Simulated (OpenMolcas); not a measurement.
Run report: Mn⁴⁺, multiconfigurational calculation

System: Mn⁴⁺, among 6 point charges of −1.1 e at 2.07 Å, octahedron (Oh), whose field is part of the energies.
Method: state-averaged SS-CASPT2, IPEA shift 0.25, imaginary shift 0.1 hartree, closed shells 3s 3p correlated, active space 3 electrons in the shell 3d, basis ANO-RCC-VDZP, DKH2 scalar Hamiltonian, spin-orbit coupling by RASSI with atomic mean-field integrals (OpenMolcas).

## Input
```
&GATEWAY
Coord
1

Mn 0.0 0.0 0.0
Basis=ANO-RCC-VDZP
Group=XYZ
NoMove
AngMom=0.0 0.0 0.0
AMFI
XField
3 Angstrom 0
2.070000 0.000000 0.000000 -1.100000
0.000000 2.070000 0.000000 -1.100000
0.000000 0.000000 2.070000 -1.100000
&SEWARD
&RASSCF
FileOrb=start.orb
Symmetry=1
Spin=4
nActEl=3 0 0
Inactive=3 6
Ras2=5 0
CIRoot=10 10 1
SDav=10
CIMx=300
Iter=120 100
PrWF=0.3
OrbListing=Nothing
MaxOrb=0
>>> COPY $Project.JobIph JOB001
&RASSCF
FileOrb=start.orb
Symmetry=1
Spin=2
nActEl=3 0 0
Inactive=3 6
Ras2=5 0
CIRoot=40 40 1
SDav=40
CIMx=300
Iter=120 100
PrWF=0.3
OrbListing=Nothing
MaxOrb=0
>>> COPY $Project.JobIph JOB002
&RASSI
NrOfJobIphs=2 10 40
1 2 3 4 5 6 7 8 9 10
1 2 3 4 5 6 7 8 9 10 11 12 13 14 15 16 17 18 19 20 21 22 23 24 25 26 27
28 29 30 31 32 33 34 35 36 37 38 39 40
IphNames
JOB001
JOB002
EJob
SpinOrbit
DIPRint=1.0
SOCoupling=1000.0
Subsets=2
Property=9
'ANGMOM' 1 'ANGMOM' 2 'ANGMOM' 3 'MLTPL  1' 1 'MLTPL  1' 2 'MLTPL  1' 3
'AMFI' 1 'AMFI' 2 'AMFI' 3
SOProperty=3
'ANGMOM' 1 'ANGMOM' 2 'ANGMOM' 3
>>> COPY JOB001 $Project.JobIph
&CASPT2
Multistate=10 1 2 3 4 5 6 7 8 9 10
NoMult
Frozen=2 3
IPEA=0.25
Imaginary=0.1
MaxIter=60
WThr=0.0 0.3 0.05
PrWF=0.5
NoMix
>>> COPY JOB002 $Project.JobIph
&CASPT2
Multistate=40 1 2 3 4 5 6 7 8 9 10 11 12 13 14 15 16 17 18 19 20 21 22
23 24 25 26 27 28 29 30 31 32 33 34 35 36 37 38 39 40
NoMult
Frozen=2 3
IPEA=0.25
Imaginary=0.1
MaxIter=60
WThr=0.0 0.3 0.05
PrWF=0.5
NoMix
```

The file start.orb holds starting orbitals from an earlier step. A driver script formed the levels outside the program, from RASSI's spin-orbit matrix and the CASPT2 energies (for multi-state variants, the effective Hamiltonian), averaged over the components of each term or state. The log and the time are those of the CASPT2 step.

Hardware: 1 thread of AMD EPYC (Zen 5), 10 GiB of memory available, shared host.

Command:
```bash
OMP_NUM_THREADS=1 MOLCAS_MEM=1689 MOLCAS_PROJECT=a pymolcas a.inp > a.log  # once for each step of the input, in one work folder
```

## Log (extracts)
```
--- CASPT2 ---
Orbital specifications:
      -----------------------

      Symmetry species                           1   2
                                                ag  au
      Frozen orbitals                            2   3
      Inactive orbitals                          1   3
      Active orbitals                            5   0
      Secondary orbitals                         7  13
      Deleted orbitals                           0   0
      Number of basis functions                 15  19
Type of calculation                        SS-CASPT2
      Fock operator                              state-specific
      IPEA shift                                 0.25
      Real shift                                 0.00
      Imaginary shift                            0.10
      The input orbitals will be transformed to quasi-canonical
Reference energy:       -1160.3083906951
      E2 (Non-variational):      -0.2270681482
      Shift correction:          -0.0000517061
      E2 (Variational):          -0.2271198543
      Total energy:           -1160.5355105493
      Residual norm:              0.0000001295
      Reference weight:           0.96809
      Contributions to the CASPT2 correlation energy
      Active & Virtual Only:         -0.0114309909
      One Inactive Excited:          -0.0992933132
      Two Inactive Excited:          -0.1163438441
Reference energy:       -1160.3029924576
      E2 (Non-variational):      -0.2291488087
      Shift correction:          -0.0000538509
      E2 (Variational):          -0.2292026596
      Total energy:           -1160.5321951172
      Residual norm:              0.0000002084
      Reference weight:           0.96740
      Contributions to the CASPT2 correlation energy
      Active & Virtual Only:         -0.0116999697
      One Inactive Excited:          -0.1002758530
      Two Inactive Excited:          -0.1171729859
::    CASPT2 Root  1     Total energy:  -1160.53551055
::    CASPT2 Root  2     Total energy:  -1160.53219512
::    CASPT2 Root  3     Total energy:  -1160.53031981
::    CASPT2 Root  4     Total energy:  -1160.53238662
::    CASPT2 Root  5     Total energy:  -1160.52721398
::    CASPT2 Root  6     Total energy:  -1160.52778719
::    CASPT2 Root  7     Total energy:  -1160.52764072
::    CASPT2 Root  8     Total energy:  -1160.45374389
::    CASPT2 Root  9     Total energy:  -1160.45372540
::    CASPT2 Root 10     Total energy:  -1160.45373187
--- CASPT2 ---
Orbital specifications:
      -----------------------

      Symmetry species                           1   2
                                                ag  au
      Frozen orbitals                            2   3
      Inactive orbitals                          1   3
      Active orbitals                            5   0
      Secondary orbitals                         7  13
      Deleted orbitals                           0   0
      Number of basis functions                 15  19
Type of calculation                        SS-CASPT2
      Fock operator                              state-specific
      IPEA shift                                 0.25
      Real shift                                 0.00
      Imaginary shift                            0.10
      The input orbitals will be transformed to quasi-canonical
Reference energy:       -1160.2105871782
      E2 (Non-variational):      -0.2382026376
      Shift correction:          -0.0000618057
      E2 (Variational):          -0.2382644434
      Total energy:           -1160.4488516216
      Residual norm:              0.0000001021
      Reference weight:           0.96510
      Contributions to the CASPT2 correlation energy
      Active & Virtual Only:         -0.0136857019
      One Inactive Excited:          -0.1051344582
      Two Inactive Excited:          -0.1193824776
Reference energy:       -1160.2105871782
      E2 (Non-variational):      -0.2380272432
      Shift correction:          -0.0000616918
      E2 (Variational):          -0.2380889351
      Total energy:           -1160.4486761132
      Residual norm:              0.0000001004
      Reference weight:           0.96515
      Contributions to the CASPT2 correlation energy
      Active & Virtual Only:         -0.0136908575
      One Inactive Excited:          -0.1049562570
      Two Inactive Excited:          -0.1193801288
::    CASPT2 Root  1     Total energy:  -1160.44885162
::    CASPT2 Root  2     Total energy:  -1160.44867611
::    CASPT2 Root  3     Total energy:  -1160.44857148
::    CASPT2 Root  4     Total energy:  -1160.44860055
::    CASPT2 Root  5     Total energy:  -1160.44872265
::    CASPT2 Root  6     Total energy:  -1160.44912177
::    CASPT2 Root  7     Total energy:  -1160.44637338
::    CASPT2 Root  8     Total energy:  -1160.44639423
::    CASPT2 Root  9     Total energy:  -1160.44641899
::    CASPT2 Root 10     Total energy:  -1160.41970969
::    CASPT2 Root 11     Total energy:  -1160.41977264
::    CASPT2 Root 12     Total energy:  -1160.41981209
::    CASPT2 Root 13     Total energy:  -1160.41516376
::    CASPT2 Root 14     Total energy:  -1160.41513666
::    CASPT2 Root 15     Total energy:  -1160.41515566
::    CASPT2 Root 16     Total energy:  -1160.41222242
::    CASPT2 Root 17     Total energy:  -1160.41219348
::    CASPT2 Root 18     Total energy:  -1160.41203948
::    CASPT2 Root 19     Total energy:  -1160.41177146
::    CASPT2 Root 20     Total energy:  -1160.41171564
::    CASPT2 Root 21     Total energy:  -1160.41475779
::    CASPT2 Root 22     Total energy:  -1160.41476735
::    CASPT2 Root 23     Total energy:  -1160.41474603
::    CASPT2 Root 24     Total energy:  -1160.41577196
::    CASPT2 Root 25     Total energy:  -1160.41580763
::    CASPT2 Root 26     Total energy:  -1160.41547691
::    CASPT2 Root 27     Total energy:  -1160.41282337
::    CASPT2 Root 28     Total energy:  -1160.41278850
::    CASPT2 Root 29     Total energy:  -1160.34042628
::    CASPT2 Root 30     Total energy:  -1160.33880699
```

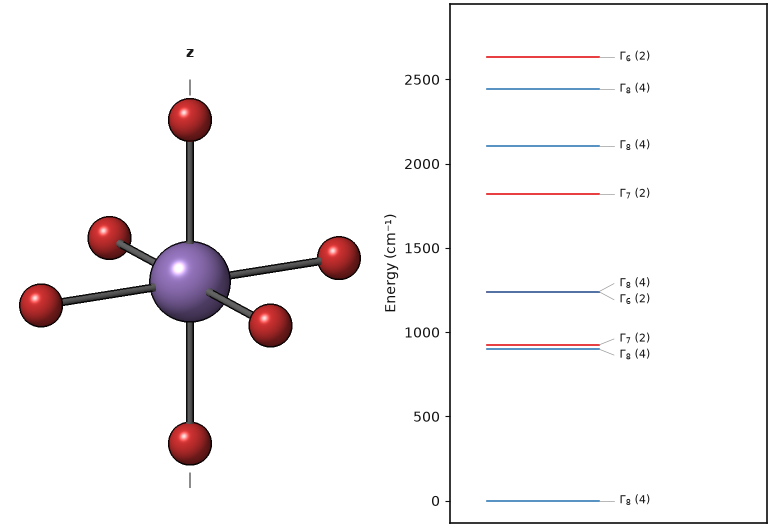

Figure 1. Mn⁴⁺ (3d³) among 6 point charges of −1.1 e at 2.07 Å, arranged as: octahedron (Oh), with its levels. Labels give the representation in O, Td, D4 or D3 as the site allows (double group for half-integer spin) where it could be assigned and, in brackets, the degeneracy; spin-free states, where drawn, share the zero of the spin-orbit levels. The ground level is Γ₈, 4-fold degenerate, 100 % from states of spin multiplicity 4. The next level lies at 899 cm⁻¹ (Γ₈).

## Results in brief

```tsv
quantity	value
outcome	converged; degenerate states are split by up to 454 cm⁻¹
energy of the lowest spin-free term	−1160.53551 hartree
energy of the lowest spin-orbit level	−1160.53703 hartree
CASPT2 correlation energy	−0.2271 hartree
largest spread among components of a term	453.6 cm⁻¹
lowest reference weight	0.960
wall time	2 s
```

## Notes

The components of ⁴T2, which symmetry makes degenerate, are split by 454 cm⁻¹ in CASPT2, and those of 4 more by over 50 cm⁻¹. This is an artefact; the levels of such states rest on averages and are uncertain by about as much. Caveats: point charges lack covalency, field too small at true ligand charges.
